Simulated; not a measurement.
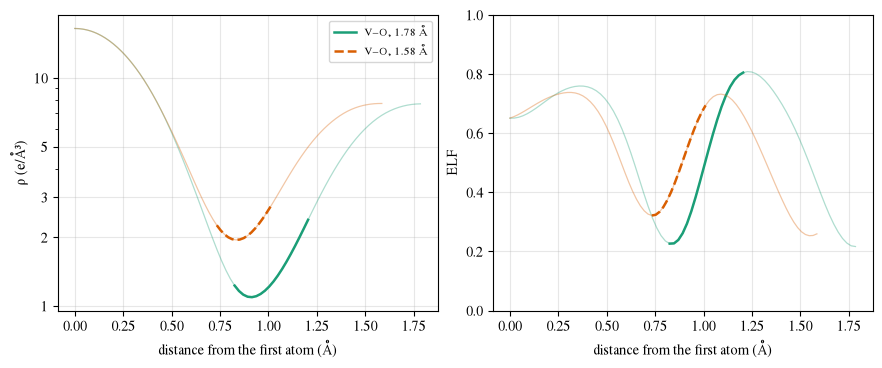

V$_{2}$O$_{5}$. Valence pseudo-density and ELF along straight lines between neighbouring atoms. Thin, pale parts lie inside the atomic spheres.

Space group Pmmn; computed without spin polarisation; Hubbard U of 3.25 eV on V d only.

Level of theory: DFT PBE+U+D3(BJ), scalar-relativistic, plane waves, PAW.

The density is the valence pseudo-density of a PAW calculation; it isn't the true density close to the nuclei.

```cif
data_structure
_symmetry_space_group_name_H-M 'P 1'
_symmetry_Int_Tables_number 1
_cell_length_a 3.5737
_cell_length_b 11.5298
_cell_length_c 4.4178
_cell_angle_alpha 90.000
_cell_angle_beta 90.000
_cell_angle_gamma 90.000
_cell_volume 182.03
loop_
_atom_site_label
_atom_site_type_symbol
_atom_site_fract_x
_atom_site_fract_y
_atom_site_fract_z
_atom_site_occupancy
V1 V 0.00000 0.85128 0.11354 1
V2 V 0.00000 0.14872 0.11354 1
V3 V 0.50000 0.35128 0.88646 1
V4 V 0.50000 0.64872 0.88646 1
O1 O 0.00000 0.85442 0.47222 1
O2 O 0.00000 0.14558 0.47222 1
O3 O 0.50000 0.35442 0.52778 1
O4 O 0.50000 0.64558 0.52778 1
O5 O 0.00000 0.68140 0.99496 1
O6 O 0.00000 0.31860 0.99496 1
O7 O 0.50000 0.18140 0.00504 1
O8 O 0.50000 0.81860 0.00504 1
O9 O 0.00000 0.00000 0.00194 1
O10 O 0.50000 0.50000 0.99806 1
```

What can be read from the curves?

V–O (1.78 Å): ρ is about 1.1 e/Å³ halfway; the ELF peaks at about 0.80 in the valence shell of O, 0.6 Å from its nucleus, and is about 0.25 at the midpoint; no shared electron pair shows on this line.
V–O (1.58 Å): ρ is about 2 e/Å³ halfway; the ELF peaks at about 0.75 in the valence shell of O, 0.5 Å from its nucleus, and is about 0.35 at the midpoint.

Timing: the PBE+U+D3(BJ) cell relaxation behind this (14 atoms in its input) took 4.6 min (wall time) on 2 threads of Arm Neoverse N1, with a peak memory of 0.9 GiB. The command was `dft run input.yaml --threads 2 --pin off --max-ram 5120MiB --backend cpu --events-out ev --progress --plain --runs-dir out`. The host was shared, and the program was a development build.
